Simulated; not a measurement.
**From PBE to G0W0: MgO (Fm-3m)**

How far does one-shot GW move the PBE gap of MgO (Fm-3m)?

Program: an electronic-structure code. Level of theory: PBE, then G0W0 on it, plane waves, PAW. Results are calculated unless marked as measured.

**What was measured.**

- Gap 7.83 eV: direct gap at Gamma, low temperature; bulk crystal (literature value) (quoted in “The Band-Gap Studies of Short-Period CdO/MgO Superlattices”, 2021, pmc:8035356).

## 1. Set-up

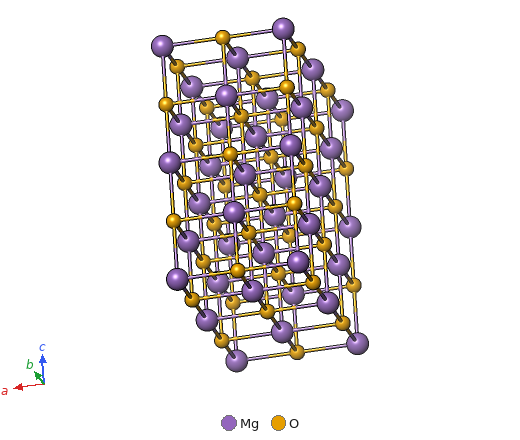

The cell as given, from a free direction (magnesium purple, oxygen orange). 1×2×2 cells are drawn. This picture shows the conventional cell, with its axes. Some periodic images of atoms are drawn too.

The cell and positions are those that the Materials Project relaxed with its own functionals (PBE, PBE+U or r2SCAN), kept fixed.

## 2. Bands along the symmetry lines

Levels along a band path and on the mesh show where this functional puts the band edges.

This step: DFT, PBE, plane waves, PAW; PAW set soft_1.

Contents of input.yaml:

```yaml
crystal:
  lattice:
    - [0.0, 2.0970013927, 2.0970013927]
    - [2.0970013927, 0.0, 2.0970013927]
    - [2.0970013927, 2.0970013927, 0.0]
  atoms:
    - { symbol: Mg, position: [0.0, 0.0, 0.0] }
    - { symbol: O, position: [0.5, 0.5, 0.5] }
kpoints:
  mp_grid: { grid: [10, 10, 10] }
  band_path:
    path:
      - [[0.0, 0.0, 0.0], [0.5, 0.0, 0.5], [0.625, 0.25, 0.625]]
      - [[0.375, 0.375, 0.75], [0.0, 0.0, 0.0], [0.5, 0.5, 0.5], [0.5, 0.25, 0.75], [0.5, 0.0, 0.5]]
    npoints: 10
hamiltonian:
  xc: pbe
  pseudopotentials: { kind: paw, paw: { folder: soft_1 } }
scf:
  occupations: { method: fermi_dirac, width: 0.02 }
  n_extra_bands: 4
output:
  eigenvalues: true
  forces: true
  stress: true
  write_density: true
  write_potential: true
  elf: true
  volumetric_format: npy
```

Command:

```bash
$ dft run input.yaml --threads 4 --pin off --max-ram 138240MiB --backend cuda --events-out ev --progress --plain --runs-dir out --devices 1 --max-vram 26GiB
```

Numbers of over 12 decimals in the logs are rounded to 6 here.

Log:

```text
scf.n_extra_bands = 4 over 8 filled bands (N_el = 16.0): the run solves 12 bands
GPUs: using 1 of 1 available (devices: 1).
Engine: dft, x86_64-unknown-linux-gnu
Pseudopotentials: kind: paw
Pseudopotential: Mg, paw, valence charge 10, recommended cutoff 420 eV (normal), soft_1/Mg.paw
Pseudopotential: O, paw, valence charge 6, recommended cutoff 420 eV (normal), soft_1/O.paw
Functional definition: PBE
  parameter kappa = 0.804
  parameter beta = 0.066725
  exchange = pbe_x(kappa = kappa, mu = beta*pi^2/3)
  correlation = pbe_c(beta = beta)
device memory: the entry about to start is reckoned to put 1.0 GiB on a device that reports 67.8 GiB free (of which the cap on the GPU budget leaves the run 26.0 GiB)
GPU FFT provider: cuFFT
GPU libraries: cuBLAS 13.8.2, cuFFT 12.4.0, cuSOLVER 12.3.4
Crystal: 2 atoms, lattice volume = 18.443 Å³
Basis set: ecut = 420 eV, 339 PW (Γ), exchange–correlation on 40×40×40 points (8 copies of the dense FFT grid, shifted against one another)
Bands: 12, of which v1, the nominal top of the filled ones, is band 8 counted from 1 (7 counted from 0)
Symmetry: 48 space group operations
Space group: Fm-3m (ITA 225), of the structure as read, at distance tolerance 2.6e-5 Å
k-points: 47 of 1000
Non-local potential: Mg, projectors of the file, l = 0: 3, l = 1: 2, l = 2: 1
Non-local potential: O, projectors of the file, l = 0: 2, l = 1: 2, l = 2: 1
PAW form: soft (Blöchl's): semilocal exchange-correlation on the pseudo side does not see the compensation charge
PAW one-centre angular grid: Mg, 110 points (default); XC on 64 Gauss nodes
PAW one-centre angular grid: O, 110 points (default); XC on 64 Gauss nodes
Initial density: superposition of atomic densities (chi_scale 0.1, normalization cell, long waves kept (reshape's long-wave potential 0.00 eV rms))
Initial wavefunctions: pseudopotential atomic-orbital guess
GPU buffer pool allocated for 8000 grid points (all kernels)
GPU transforms: local potential and band sums: pruned to the plane-wave sphere, on 20×20×20
Functional: x = pbe(κ = 0.804, μ = 0.219515), c = pbe(β = 0.066725)
SCF iter   1: F=—  HF=-2494.084754 eV  |F-HF|=—  |Δ(HF+E_count)|=         —  Δρ=7.13e-2  dr2=5.03e-1  ethr=3.10e-3  ⟨swp⟩=6.0  Hψ=3458  notcnv=0
preconditioner: auto → none  [insulator: Δε(μ)=4.534 eV  Ē_g=18.501 eV  σ=0.020 eV  W_gap=1.00  n_scr=8 (ndim 8)  ℏωp=24.5 eV  f_vac=0.000  D(μ)=0.00/eV (n_scr^D=0)  ε∞_Penn≈2.7]
SCF iter   2: F=—  HF=-2494.071051 eV  |F-HF|=—  |Δ(HF+E_count)|=   1.37e-2  Δρ=2.85e-2  dr2=9.26e-2  ethr=3.10e-3  ⟨swp⟩=2.8  Hψ=1281  notcnv=0
SCF iter   3: F=—  HF=-2494.119693 eV  |F-HF|=—  |Δ(HF+E_count)|=   4.86e-2  Δρ=5.37e-3  dr2=4.04e-3  ethr=5.79e-4  ⟨swp⟩=2.8  Hψ=1070  notcnv=0
SCF iter   4: F=—  HF=-2494.122632 eV  |F-HF|=—  |Δ(HF+E_count)|=   2.94e-3  Δρ=4.54e-4  dr2=3.04e-5  ethr=2.52e-5  ⟨swp⟩=2.0  Hψ=952  notcnv=0
SCF iter   5: F=—  HF=-2494.122600 eV  |F-HF|=—  |Δ(HF+E_count)|=   3.25e-5  Δρ=2.60e-5  dr2=5.23e-8  ethr=1.90e-7  ⟨swp⟩=2.2  Hψ=884  notcnv=0
SCF iter   6: F=-2494.122600 eV  HF=-2494.122600 eV  |F-HF|=3.51e-9  |Δ(HF+E_count)|=   4.75e-8  Δρ=7.13e-6  dr2=5.79e-9  ethr=3.27e-10  ⟨swp⟩=6.1  Hψ=3785  notcnv=0
SCF 1 converged in 6 iterations: F = -2494.122600 eV  dr2 = 5.79e-9
  greatest PAW one-centre occupation: 1.000 electrons in one spin orbital (limit 2), on the Mg atom at site 0 (counted from 0), in its partial waves of l = 0
device memory: the entry about to start is reckoned to put 0.6 GiB on a device that reports 67.8 GiB free (of which the cap on the GPU budget leaves the run 26.0 GiB)
NSCF: frozen V_eff on 62 k-points, pencils in batches of 32, up to order 56
SCF converged after 6 iterations
Free energy (F): -2494.122600 eV
Harris-Foulkes:  -2494.122600 eV  (|F-HF|=3.51e-9)
Internal energy: -2494.122600 eV  (E = F + TS)
E sigma→0 (E₀):  -2494.122600 eV
Fermi energy:    10.665349 eV
--- Per-component energies (eV) ---
  E_band       = -291.005335
  E_kinetic    = 243.936991
  E_local      = -1684.894796  (includes V_loc(G=0)·N_el)
  E_nonlocal   = 246.935021
  E_hartree    = 558.945342
  E_xc         = -100.781595
  E_vxc        = -129.132515  (∫ρ·V_xc dr)
  E_paw        = -463.345675  (= ΣΔE_a)
  E_vpaw       = -85.743093  (= ΣTr[D̂ρ^β])
  E_aug_tail   = 0.000768  (compensation charges beyond the density's cutoff)
  E_ewald      = -1294.918655
  E_smearing   = -0.000000  (= −TS)
  E_closure    = 0.000000  (closes the sum)
  Σ components = -2494.122600   (vs F -2494.122600, Δ=0.00e0)
--- Forces (eV/Å), atoms counted from 1 ---
  atom   1  Mg    -0.00000000    -0.00000000    -0.00000000
  atom   2  O      0.00000000     0.00000000    -0.00000000
  max |Σ_I F_I| component: 1.88e-27 eV/Å
--- Stress (GPa, compression-positive) ---
        6.992251       0.000000       0.000000
        0.000000       6.992251      -0.000000
       -0.000000       0.000000       6.992251
  P = ⅓ Tr σ = 6.9923 GPa (69.923 kbar)
--- Band table (eV; the first three rows and the last of 47) ---
  k-point 0: bands = [... 4 lower, -9.0984, 8.2163, 8.2163, 8.2163, 13.0890, 24.1069, 24.1069, 24.1069]
  k-point 1: bands = [... 4 lower, -8.9865, 7.5652, 8.1480, 8.1480, 13.7144, 22.8479, 24.3497, 24.3497]
  k-point 2: bands = [... 4 lower, -8.6791, 6.2357, 7.9747, 7.9747, 14.9084, 21.3386, 24.8508, 24.8508]
  k-point 46: bands = [... 4 lower, -7.4623, 4.8629, 5.6736, 6.4702, 19.3056, 20.2278, 20.5215, 24.3493]
```

Run time: 3 s. Hardware: 1 × NVIDIA H100 80GB HBM3 (shared by 3 runs) with 4 threads of AMD EPYC 7R13 (Zen 3), shared host; peak memory 0.89 GiB; 3.2 s of CPU time.

The column dr2 measures how far the density is from self-consistency, as an energy; F and HF (Harris–Foulkes) agree once it is small.

Numbers from this step:

- pressure: 6.992 GPa
- filled bands: 8
- gap: 4.873 eV
- valence top at: Γ
- conduction bottom at: Γ
- least direct gap: 4.873 eV

Over mesh and path the gap is 4.873 eV, direct, at k = Γ. The pressure in this cell is 7 GPa; the cell is kept.

The electronic bands at the labelled points (eV, zero at the top of the highest nominally filled band; v1 is the highest filled band, c1 the lowest empty one):

```csv
point,v4,v3,v2,v1,c1,c2,c3,c4
Γ,-17.31,0.00,0.00,0.00,4.87,15.89,15.89,15.89
X,-15.74,-4.10,-1.36,-1.36,9.17,10.13,13.24,19.20
U,-15.71,-3.51,-2.73,-1.15,10.18,11.94,12.66,18.35
jump to K,-15.71,-3.51,-2.73,-1.15,10.18,11.94,12.66,18.35
Γ,-17.31,0.00,0.00,0.00,4.87,15.89,15.89,15.89
L,-15.96,-4.66,-0.66,-0.66,8.00,12.76,16.49,16.49
W,-15.67,-2.97,-2.97,-1.79,11.75,11.75,12.34,15.72
X,-15.74,-4.10,-1.36,-1.36,9.17,10.13,13.24,19.20
```

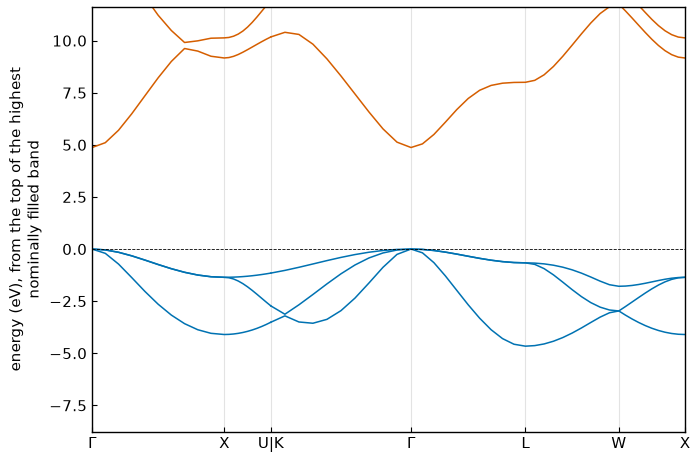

Electronic bands along the path; lines of filled and empty bands in two colours.

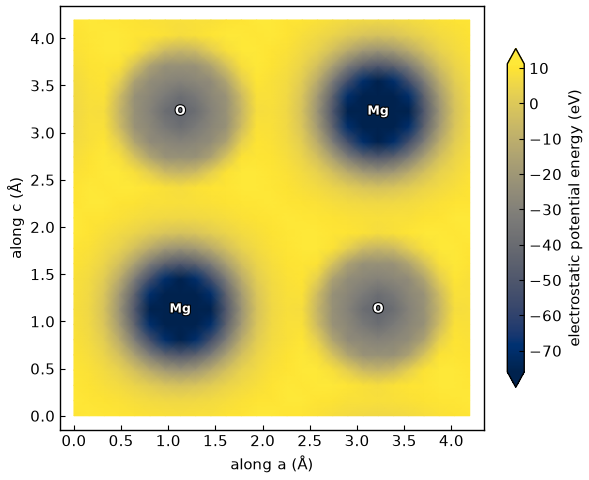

Electrostatic potential energy in the ac plane of the conventional cell at fractional y = 0.000, with atoms of Mg and O within 0.2 Å of it. With pseudopotentials it is smooth inside the atoms' cores, unlike the true potential. The map starts off the cell's origin, so that atoms lie inside it.

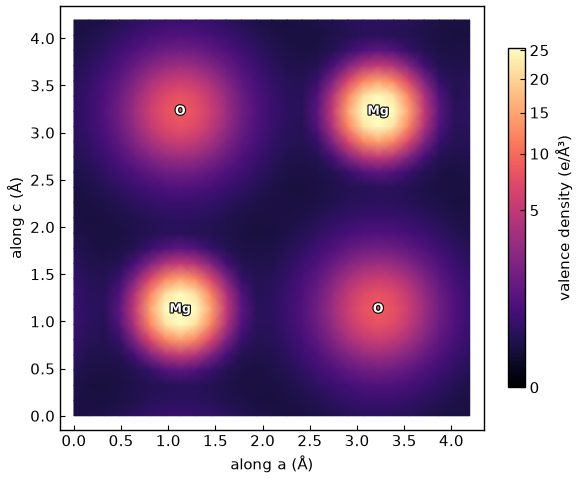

Valence density in the ac plane of the conventional cell at fractional y = 0.000, with atoms of Mg and O within 0.2 Å of it. It is the smooth field of the valence electrons, not physical close to the nuclei. The map starts off the cell's origin, so that atoms lie inside it. The colour scale is stretched toward low values.

[end of part 1 of 2]

[Paths, hosts, dates, memory and timing lines, banners, echoed tables and standing remarks are left out of the program output.]

[Logs are printed without paths, hosts, clocks, repeated set-up lines and the standing remarks that a program may print on its own settings, such as how far it seeks lower states.]

[Runs of the session that timed out or met a known fault of the program may be left out.]

[Cells called generated may have been cut or substituted from an entry of the Crystallography Open Database or the Materials Project.]

[Hosts, paths, dates, database ids (printed as entryN), source tags and the programs' standing remarks are cut or masked in the printed files.]

[Where an RPA ε∞ is given, it is that of the G0W0 mesh and is not shown converged in it. Names of k-points follow the symmetry that the program found, which can be lower than the space group named. Band edges on a path are those of the sampled points; other points can move an edge, and change direct to indirect where valleys lie close.]

[Hybrid gaps are those of their k-mesh and are not shown converged in it.]
